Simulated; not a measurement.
# TiAu (Pm-3m): a soft mode frozen in

Which phase does TiAu (Pm-3m) fall into along its unstable mode, and how much energy does it gain?

Program: an electronic-structure code. Level of theory: DFT PBEsol, scalar-relativistic, plane waves, PAW; PAW set soft_1. Results are calculated unless marked as measured.

**1. Set-up**

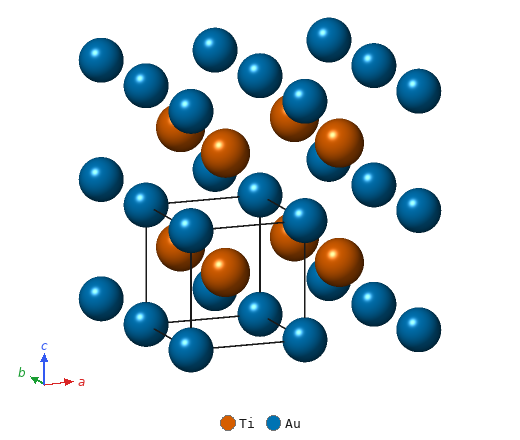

Start, viewed slightly off an axis; titanium orange, gold blue. 2×2×2 cells are drawn. Some periodic images of atoms are drawn too.

**2. The dispersion**

The cell comes from relaxations at this level that are not shown. Stability and thermal properties need the whole zone. Linear response on a 4×4×4 q mesh gives force constants as far as a supercell of that size would.

Input file input.yaml:

```yaml
crystal:
  lattice:
    - [3.2221917161, 0.0, 0.0]
    - [0.0, 3.2221917161, 0.0]
    - [0.0, 0.0, 3.2221917161]
  atoms:
    - { symbol: Ti, position: [0.5, 0.5, 0.5], spin: 0.53 }
    - { symbol: Au, position: [0.0, 0.0, 0.0] }
kpoints:
  mp_grid: { grid: [16, 16, 16] }
hamiltonian:
  xc: pbesol
  pseudopotentials: { kind: paw, paw: { folder: soft_1 }, xc_functional: pbe }
scf:
  occupations: { method: gaussian, width: 0.15 }
output:
  eigenvalues: true
  populations: true
magnetization:
  spin_polarized: true
phonons:
  method: dfpt
  qmesh: [4, 4, 4]
  temperatures: { t_max: 1000, t_step: 50 }
  qpath:
    path:
      - [[0.0, 0.0, 0.0], [0.0, 0.5, 0.0], [0.5, 0.5, 0.0], [0.0, 0.0, 0.0], [0.5, 0.5, 0.5], [0.0, 0.5, 0.0]]
      - [[0.5, 0.5, 0.5], [0.5, 0.5, 0.0]]
    npoints: 10
```

The run is started by

```bash
> dft run input.yaml --threads 4 --pin off --max-ram 10240MiB --backend cpu --events-out ev --progress --plain --runs-dir out
```

Numbers of over 12 decimals in the logs are rounded to 6 here.

What it wrote:

```text
Engine: dft, x86_64-unknown-linux-gnu
Pseudopotentials: kind: paw
Pseudopotential: Ti, paw, valence charge 12, recommended cutoff 420 eV (normal), soft_1/Ti.paw
Pseudopotential: Au, paw, valence charge 19, recommended cutoff 420 eV (normal), soft_1/Au.paw
Functional definition: PBEsol
  exchange = pbesol_x
  correlation = pbesol_c
Crystal: 2 atoms, lattice volume = 33.454 Å³
Basis set: ecut = 420 eV, 619 PW (Γ), exchange–correlation on 48×48×48 points (8 copies of the dense FFT grid, shifted against one another)
Bands: 20, of which v1, the nominal top of the filled ones, is band 16 counted from 1 (15 counted from 0)
Symmetry: 48 space group operations
Space group: Pm-3m (ITA 221), of the structure as read, at distance tolerance 3.2e-5 Å
Magnetic group: BNS 221.92 (UNI 1594), of the structure as read, at distance tolerance 3.2e-5 Å
k-points: 165 of 4096
Non-local potential: Ti, projectors of the file, l = 0: 3, l = 1: 2, l = 2: 3, l = 3: 1
Non-local potential: Au, projectors of the file, l = 0: 3, l = 1: 2, l = 2: 2, l = 3: 1
PAW form: soft (Blöchl's): semilocal exchange-correlation on the pseudo side does not see the compensation charge
PAW frozen core: Ti, regenerated for the run's functional, and the local potential with it (the file was generated under x = pbe(κ = 0.804, μ = 0.219515), c = pbe(β = 0.066725))
PAW frozen core: Au, regenerated for the run's functional, and the local potential with it (the file was generated under x = pbe(κ = 0.804, μ = 0.219515), c = pbe(β = 0.066725))
PAW one-centre angular grid: Ti, 590 points (default); XC on 64 Gauss nodes
PAW one-centre angular grid: Au, 590 points (default); XC on 64 Gauss nodes
Initial density: superposition of atomic densities (chi_scale 0.1, normalization cell, long waves kept (reshape's long-wave potential 0.00 eV rms))
Starting moments: Σ|m| = 0.53 μB on 1 of 2 sites
Initial wavefunctions: pseudopotential atomic-orbital guess
Functional: x = pbesol(κ = 0.804, μ = 0.123457), c = pbesol(β = 0.046)
SCF 1 converged in 14 iterations: F = -15483.447733 eV  dr2 = 4.74e-12
  greatest PAW one-centre occupation: 1.000 electrons in one spin orbital (limit 2), on the Au atom at site 1 (counted from 0), in its partial waves of l = 0
a single point of the input's cell can leave the moments in the input for a lower state (scf.lower_state_search): this run first made a single point of its cell. This run's own SCFs start from the density of the state that the single point found, with the moments in the input. The single point stayed on the moments in the input.
Initial density: read from a saved state, or passed on in memory by an earlier SCF of this step, an earlier step, the calling program or the single point that the run made first
Stability of the state it starts from, as read at its close in the collinear treatment: not read negative (Ritz values of 1 − χ₀K, real part plus size of imaginary part, from 0.30 to 0.39, by its mixing steps under the symmetry group of the SCF that read it); its run was given moments
Starting moments: Σ|m| = 0.53 μB on 1 of 2 sites; this step starts from the density that it was given
iter 1 solved again at ethr=2.87e-9 eV; its pass at ethr=3.10e-3 eV (dr2=8.91e-7 eV) is discarded
SCF iter   1: F=—  HF=-15483.447732 eV  |F-HF|=—  |Δ(HF+E_count)|=         —  Δρ=2.12e-7 (↑2.12e-7 ↓1.99e-7)  dr2=5.49e-12  dr2_m=1.06e-11  M=0.667 μB ∫|m|=0.669 μB  β_m=0.65  ethr=2.87e-9  ⟨swp⟩=3.8  Hψ=47235  notcnv=0
eigensolver tolerance schedule: the retry pair's looser diagonalisation over-reported the residual by 162318.65 of it (diagonalisation noise at 0.18 of the residual, at the tolerance the schedule requests for it); recorded, not acted on — ethr = c·dr2/N_el stays at c = 1.0e-1
preconditioner: auto → none  [metal: Δε(μ)=0.005 eV  Ē_g=6.106 eV  σ=0.150 eV  W_gap=0.02  n_scr=6 (ndim 8)  ℏωp=24.9 eV  f_vac=0.000  D(μ)=2.94/eV (n_scr^D=32)]
SCF iter   2: F=—  HF=-15483.447733 eV  |F-HF|=—  |Δ(HF+E_count)|=   5.30e-8  Δρ=1.47e-7 (↑1.43e-7 ↓1.47e-7)  dr2=7.53e-12  dr2_m=4.35e-12  M=0.667 μB ∫|m|=0.669 μB  β_m=0.54  ethr=1.00e-12  ⟨swp⟩=2.6  Hψ=12277  notcnv=0
SCF iter   3: F=-15483.447733 eV  HF=-15483.447733 eV  |F-HF|=5.46e-12  |Δ(HF+E_count)|=    0.00e0  Δρ=8.14e-8 (↑4.76e-8 ↓8.14e-8)  dr2=4.01e-12  dr2_m=8.30e-13  M=0.667 μB ∫|m|=0.669 μB  ethr=1.00e-12  ⟨swp⟩=4.0  Hψ=26781  notcnv=0
SCF 2 converged in 3 iterations: F = -15483.447733 eV  dr2 = 4.01e-12
iter 1 solved again at ethr=4.93e-9 eV; its pass at ethr=3.10e-3 eV (dr2=1.53e-6 eV) is discarded
SCF iter   1: F=—  HF=-15483.447733 eV  |F-HF|=—  |Δ(HF+E_count)|=         —  Δρ=1.35e-7 (↑1.25e-7 ↓1.35e-7)  dr2=1.65e-11  dr2_m=1.02e-12  M=0.667 μB ∫|m|=0.669 μB  β_m=0.30  ethr=4.93e-9  ⟨swp⟩=3.3  Hψ=45650  notcnv=0
eigensolver tolerance schedule: the retry pair's looser diagonalisation over-reported the residual by 92645.61 of it (diagonalisation noise at 0.17 of the residual, at the tolerance the schedule requests for it); recorded, not acted on — ethr = c·dr2/N_el stays at c = 1.0e-1
SCF iter   2: F=—  HF=-15483.447733 eV  |F-HF|=—  |Δ(HF+E_count)|=   9.38e-9  Δρ=1.26e-7 (↑1.26e-7 ↓8.48e-8)  dr2=1.34e-11  dr2_m=9.95e-13  M=0.667 μB ∫|m|=0.669 μB  β_m=0.24  ethr=1.00e-12  ⟨swp⟩=2.8  Hψ=13036  notcnv=0
SCF iter   3: F=-15483.447733 eV  HF=-15483.447733 eV  |F-HF|=3.64e-12  |Δ(HF+E_count)|=  1.82e-12  Δρ=6.07e-8 (↑6.00e-8 ↓6.07e-8)  dr2=8.11e-13  dr2_m=7.65e-13  M=0.667 μB ∫|m|=0.669 μB  ethr=1.00e-12  ⟨swp⟩=1.3  Hψ=14787  notcnv=0
SCF 3 converged in 3 iterations: F = -15483.447733 eV  dr2 = 8.11e-13
phonons: the bands overlap, so this run is a metal and interpolates without the dipole-dipole term. If the crystal is really an insulator or semiconductor, its LO-TO splitting is missing
NSCF: frozen V_eff on 165 k-points
WARN: eigensolver did not converge in 2 slots of this pass, the one above among them; of largest residual over every band (σ=↑ k=164): 1 band(s) unlocked (lowest unlocked band 19, counted from 0; max residual 9.15e-6 eV among the unlocked bands, 9.15e-6 eV over every band); of lowest unlocked band (σ=↑ k=164): band 19
NSCF: frozen V_eff on 405 k-points
DFPT response loops at q = (0, 0, 0) (fractional): preconditioner auto → Kerker (q_TF=auto, 2.694 Å⁻¹) (partly filled bands, converged f_vac=0.000); β = 1.00, the filter's whole step (`scf.mixing.beta` (0.30) is not read by the response loops under this deck's `scf.mixing.preconditioner`; to damp them name `kerker` or `kerker_dos`, under which they read `scf.mixing.beta`, and type it under 1.00, their step now; both keys bind the ground state too); Broyden in place of MSR1
NSCF: frozen V_eff on 2592 k-points
DFPT response loops at q = (0, 0, 0.25) (fractional): mixed as the last ones told, above
NSCF: frozen V_eff on 1458 k-points
DFPT response loops at q = (0, 0, -0.5) (fractional): mixed as the last ones told, above
NSCF: frozen V_eff on 4608 k-points
DFPT response loops at q = (0, 0.25, 0.25) (fractional): mixed as the last ones told, above
NSCF: frozen V_eff on 2592 k-points
DFPT response loops at q = (0, 0.25, -0.5) (fractional): mixed as the last ones told, above
NSCF: frozen V_eff on 1458 k-points
DFPT response loops at q = (0, -0.5, -0.5) (fractional): mixed as the last ones told, above
NSCF: frozen V_eff on 4352 k-points
DFPT response loops at q = (0.25, 0.25, 0.25) (fractional): mixed as the last ones told, above
NSCF: frozen V_eff on 4608 k-points
DFPT response loops at q = (0.25, 0.25, -0.5) (fractional): mixed as the last ones told, above
NSCF: frozen V_eff on 2592 k-points
DFPT response loops at q = (0.25, -0.5, -0.5) (fractional): mixed as the last ones told, above
NSCF: frozen V_eff on 810 k-points
DFPT response loops at q = (-0.5, -0.5, -0.5) (fractional): mixed as the last ones told, above
SCF converged after 3 iterations
Magnetization: 0.6675 μB (15.8337 up, 15.1663 down)
Absolute magnetization: 0.6687 μB (∫|ρ↑−ρ↓|, with the PAW one-centre terms)
Spin contamination: 0.0043 ħ² per cell (⟨S²⟩ above its minimum at these occupations)
Per-site moments (μB) at R_I (Å): [(0.478628, 1.151081), (0.057815, 1.151081)]
Free energy (F): -15483.447733 eV
Harris-Foulkes:  -15483.447733 eV  (|F-HF|=5.46e-12)
Internal energy: -15483.414677 eV  (E = F + TS)
E sigma→0 (E₀):  -15483.431205 eV
Entropy (-TS):   -0.033055 eV (-16.528 meV/atom)
Fermi energy:    17.746605 eV
--- Per-component energies (eV) ---
  E_band       = -387.770645
  E_kinetic    = 857.019348
  E_local      = -2664.153947  (includes V_loc(G=0)·N_el)
  E_nonlocal   = 160.312967
  E_hartree    = 1117.348699
  E_xc         = -330.371099
  E_vxc        = -407.402124  (∫ρ·V_xc dr)
  E_paw        = -10605.324413  (= ΣΔE_a)
  E_vpaw       = -568.245705  (= ΣTr[D̂ρ^β])
  E_aug_tail   = 0.001491  (compensation charges beyond the density's cutoff)
  E_ewald      = -4018.696635
  E_core_change = 0.448912  (= ΣΔE_core)
  E_smearing   = -0.033055  (= −TS)
  E_closure    = -0.000000  (closes the sum)
  Σ components = -15483.447733   (vs F -15483.447733, Δ=0.00e0)
--- Band table (eV; the first three rows and the last of 330) ---
  k-point 0 ↑: bands = [... 12 lower, 13.3122, 13.3122, 17.8020, 17.8020, 19.6662, 19.6662, 19.6662, 24.5060]
  k-point 1 ↑: bands = [... 12 lower, 13.2963, 13.3234, 17.7614, 17.8143, 19.5572, 19.5572, 19.6452, 24.1297]
  k-point 2 ↑: bands = [... 12 lower, 13.2512, 13.3555, 17.6447, 17.8385, 19.2810, 19.2810, 19.5853, 23.2300]
  k-point 164 ↓: bands = [... 12 lower, 14.4951, 15.8773, 15.8773, 15.8773, 20.2309, 20.4108, 20.4108, 25.5831]
--- Phonons (Γ-DFPT): 2 representative perturbations + reference (Σ response iterations 6) ---
  ASR residual: 5.234e-5 → 0.000e0 eV/Å²; symmetrization residual: 5.441e-7 eV/Å²
  ASR residual per site (eV/Å²): 2.19e-5 5.23e-5
  Γ frequencies (cm⁻¹): 0.00 0.00 0.00 140.04 140.04 140.04
--- Phonons (arbitrary-q DFPT): 10 irreducible q on the 4×4×4 mesh ---
  q = [0.0000, 0.0000, 0.0000] (star 1, of the zone-centre solve; hermiticity 3.92e-7, symmetrization 1.02e-11): -0.00 0.00 0.00 140.04 140.04 140.04
  q = [0.0000, 0.0000, 0.2500] (star 6, 4 solved perturbations in 4032 linear systems a pass and spin channel, the states on 1296 of 4096 k-point pairs; hermiticity 1.75e-6, symmetrization 1.21e-12): 44.64 44.64 58.50 157.92 157.92 186.36
  q = [0.0000, 0.0000, -0.5000] (star 3, 4 solved perturbations in 2268 linear systems a pass and spin channel, the states on 729 of 4096 k-point pairs; hermiticity 1.25e-13, symmetrization 2.54e-13): 50.97 51.65 51.65 183.43 183.43 224.35
  q = [0.0000, 0.2500, 0.2500] (star 12, 4 solved perturbations in 7056 linear systems a pass and spin channel, the states on 2304 of 4096 k-point pairs; hermiticity 2.88e-6, symmetrization 3.67e-13): -45.63 45.67 54.25 158.54 191.44 203.58
  q = [0.0000, 0.2500, -0.5000] (star 12, 6 solved perturbations on 1296 of 4096 k-point pairs; hermiticity 1.14e-6, symmetrization 4.93e-14): -67.36 -19.43 42.17 165.03 205.13 220.61
  q = [0.0000, -0.5000, -0.5000] (star 3, 4 solved perturbations in 2268 linear systems a pass and spin channel, the states on 729 of 4096 k-point pairs; hermiticity 3.58e-7, symmetrization 2.09e-12): -80.84 -80.84 30.06 144.29 220.00 220.00
  q = [0.2500, 0.2500, 0.2500] (star 8, 2 solved perturbations on 2176 of 4096 k-point pairs; hermiticity 2.99e-7, symmetrization 1.94e-12): -27.00 32.52 32.52 194.19 194.19 195.82
  q = [0.2500, 0.2500, -0.5000] (star 12, 4 solved perturbations in 7056 linear systems a pass and spin channel, the states on 2304 of 4096 k-point pairs; hermiticity 1.38e-6, symmetrization 7.78e-13): -69.25 -35.10 59.65 190.73 199.95 215.99
  q = [0.2500, -0.5000, -0.5000] (star 6, 4 solved perturbations in 4032 linear systems a pass and spin channel, the states on 1296 of 4096 k-point pairs; hermiticity 1.31e-6, symmetrization 1.15e-12): -52.21 -52.21 49.25 175.94 211.85 211.85
  q = [-0.5000, -0.5000, -0.5000] (star 1, 2 solved perturbations on 405 of 4096 k-point pairs; hermiticity 5.49e-13, symmetrization 2.97e-12): 43.33 43.33 43.33 205.69 205.69 205.69
  sum rule: each row above includes the acoustic sum rule's correction from the zone centre's row sums; it moved no ω² by more than (0.35 cm⁻¹)²
  mesh force constants: q→R imaginary residual 4.48e-18; ASR residual 5.234e-5 → 0.000e0 eV/Å²; symmetrization residual 7.105e-15 eV/Å²
  interpolated dispersion: 62 rows × 6 modes
  density of states and harmonic sums: on the 20×20×20 q-mesh, interpolated from the force constants of a 4×4×4 supercell (no non-analytic term)
  largest difference from the sums on the solved wave vectors: F 3.16e-2 eV, S 3.72e-5 and C_V 6.15e-6 eV/K
  zero-point energy: 0.040255 eV/cell   skipped modes (ω ≤ 0): 355, of them read as no rigid motion or as one in doubt: 352 (1.326e0 modes/cell left out, lowest -80.84 cm⁻¹)   left out of the sums: 2.21e-1 of the cell's modes: C_V's classical limit lies that fraction below 3 k_B per atom; for a crystal, a wire or a layer, F and S can be off by more, and a phonons.interpolated_qmesh denser along its periods is the remedy for the sampling
--- Löwdin populations: 2 sites ---
  site symbol       q [e]    m [muB]
     0     Ti     11.8533     0.6080
     1     Au     18.7186     0.0294
  spilling = 0.013810 (of n_electrons = 31.000000)
```

Run time: 32 min. Hardware: 4 threads of Intel Xeon Platinum 8259CL at 2.50GHz (Skylake/Cascade Lake), shared host; peak memory 6.5 GiB.

Reading the cycles: dr2 is the Hartree energy of the density residual (eV), the measure of convergence; HF is the Harris–Foulkes estimate of the energy, which meets the free energy F at convergence.

Numbers from this step:

```
magnetization                                           : 0.6675 μB
absolute magnetization                                  : 0.6687 μB
site moments                                            : 0.4786, 0.05782 μB
volume per atom                                         : 16.73 Å³
gap on the k-mesh                                       : 0 eV
sum-rule residual before enforcement                    : 5.23e-5 eV/Å²
lowest frequency on the path                            : -80.84 cm⁻¹
point group                                             : m-3m
highest frequency on the path or at a solved wavevector : 224.4 cm⁻¹
highest optical mode at the zone centre (no LO-TO term) : 140.0 cm⁻¹
lowest optical zone-centre mode                         : 140.0 cm⁻¹
lowest mode on the q mesh (acoustic modes at Γ apart)   : -80.84 cm⁻¹
```

Frequencies (cm⁻¹) solved at each irreducible wavevector; negative means imaginary. Frequencies by wavevector, by row:

```tsv
q in reciprocal lattice units	star	mode 1	mode 2	mode 3	mode 4	mode 5	mode 6
0 0 0	1	0	0	0	140	140	140
0 0 0.25	6	44.6	44.6	58.5	157.9	157.9	186.4
0 0 -0.5	3	51	51.6	51.6	183.4	183.4	224.3
0 0.25 0.25	12	-45.6	45.7	54.2	158.5	191.4	203.6
0 0.25 -0.5	12	-67.4	-19.4	42.2	165	205.1	220.6
0 -0.5 -0.5	3	-80.8	-80.8	30.1	144.3	220	220
0.25 0.25 0.25	8	-27	32.5	32.5	194.2	194.2	195.8
0.25 0.25 -0.5	12	-69.2	-35.1	59.6	190.7	199.9	216
0.25 -0.5 -0.5	6	-52.2	-52.2	49.2	175.9	211.8	211.8
-0.5 -0.5 -0.5	1	43.3	43.3	43.3	205.7	205.7	205.7
```

Interpolated from a 4×4×4 q mesh. The phonon branches at the labelled points (cm⁻¹):

```tsv
point	branch 1	branch 2	branch 3	branch 4	branch 5	branch 6
Γ	0	0	0	140	140	140
X	51	52	52	183	183	224
M	-81	-81	30	144	220	220
Γ	0	0	0	140	140	140
R	43	43	43	206	206	206
X	51	52	52	183	183	224
jump to R	43	43	43	206	206	206
M	-81	-81	30	144	220	220
```

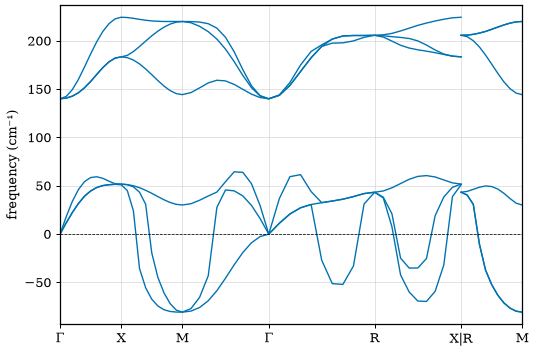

Phonon branches along the path.

Symmetry leaves 10 wavevectors to solve. The lowest mode among them, the acoustic zeros apart, lies at q = (0, -0.5, -0.5) and is imaginary, 80.8i cm⁻¹, so the energy falls along it.

**3. The mode frozen in, largest atomic shift 0 Å**

The mode followed lies at q = (0, -0.5, -0.5) with frequency 80.8i cm⁻¹ and is 2-fold degenerate, the softest among the wavevectors solved. At small amplitude the distorted cell has space group no. 65 by a symmetry search on the positions. The undistorted cell that holds it gives the zero of energy on the same k mesh.

System of this step: TiAu. The structure is cubic, space group Pm-3m (No. 221). The conventional cell has a = 3.222 Å, b = 3.222 Å, c = 3.222 Å, α = 90.00°, β = 90.00°, γ = 90.00°. Nearest to Ti lie 8 Au at 2.79 Å. Nearest to Au lie 8 Ti at 2.79 Å. Farther neighbours are not listed.

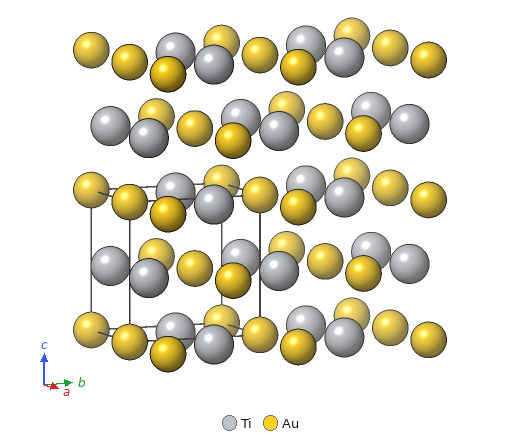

The cell of this step (titanium light grey, gold yellow). 2×2×2 cells are drawn. Some periodic images of atoms are drawn too.

input.yaml, the sections that differ from step 2:

```yaml
crystal:
  lattice:
    - [-3.2221917161, 0.0, 0.0]
    - [0.0, -3.2221917161, -3.2221917161]
    - [0.0, -3.2221917161, 3.2221917161]
  atoms:
    - { symbol: Ti, position: [0.5, 0.0, 0.5], spin: 0.53 }
    - { symbol: Ti, position: [0.5, 0.5, 0.0], spin: 0.53 }
    - { symbol: Au, position: [0.0, 0.5, 0.5] }
    - { symbol: Au, position: [0.0, 1.0, 0.0] }
kpoints:
  mp_grid: { grid: [14, 10, 10] }
output:
  forces: true
  stress: true
  eigenvalues: true
  populations: true
# hamiltonian, scf, magnetization: as in step 2
# phonons: removed
```

What it wrote:

```text
[...]
Crystal: 4 atoms, lattice volume = 66.909 Å³
Basis set: ecut = 420 eV, 1275 PW (Γ), exchange–correlation on 48×64×64 points (8 copies of the dense FFT grid, shifted against one another)
Bands: 38, of which v1, the nominal top of the filled ones, is band 31 counted from 1 (30 counted from 0)
Symmetry: 32 space group operations
[...]
k-point 167 ↓: bands = [... 27 lower, 15.7487, 17.4944, 17.4944, 17.4952, 17.4952, 18.8153, 18.8153, 19.9673, ... 3 higher]
--- Löwdin populations: 4 sites ---
  site symbol       q [e]    m [muB]
     0     Ti     11.8530     0.6220
     1     Ti     11.8530     0.6220
     2     Au     18.7181     0.0317
     3     Au     18.7181     0.0317
  spilling = 0.013834 (of n_electrons = 62.000000)
[key lines of the parts left out:]
SCF converged after 12 iterations
Magnetization: 1.3678 μB (31.6839 up, 30.3161 down)
Free energy (F): -30966.895346 eV
Fermi energy:    17.750012 eV
P = ⅓ Tr σ = -0.0022 GPa (-0.022 kbar)
```

It took 33 s on 4 threads; peak memory 0.91 GiB.

This step gave:

| Item | Value |
| --- | --- |
| magnetization | 1.368 μB |
| absolute magnetization | 1.370 μB |
| site moments | 0.4886, 0.4886, 0.06078, 0.06078 μB |
| pressure | -0.002223 GPa |
| energy from the undistorted cell | 0 meV/atom |

The cell carries a net spin moment of 1.37 μB and an absolute one of 1.37 μB.

(Part 1 of 3 ends here.)

[Logs are printed without paths, hosts, clocks, repeated set-up lines and the standing remarks that a program may print on its own settings, such as how far it seeks lower states.]

[Hosts, paths, dates, database ids (printed as entryN), source tags and the programs' standing remarks are cut or masked in the printed files.]
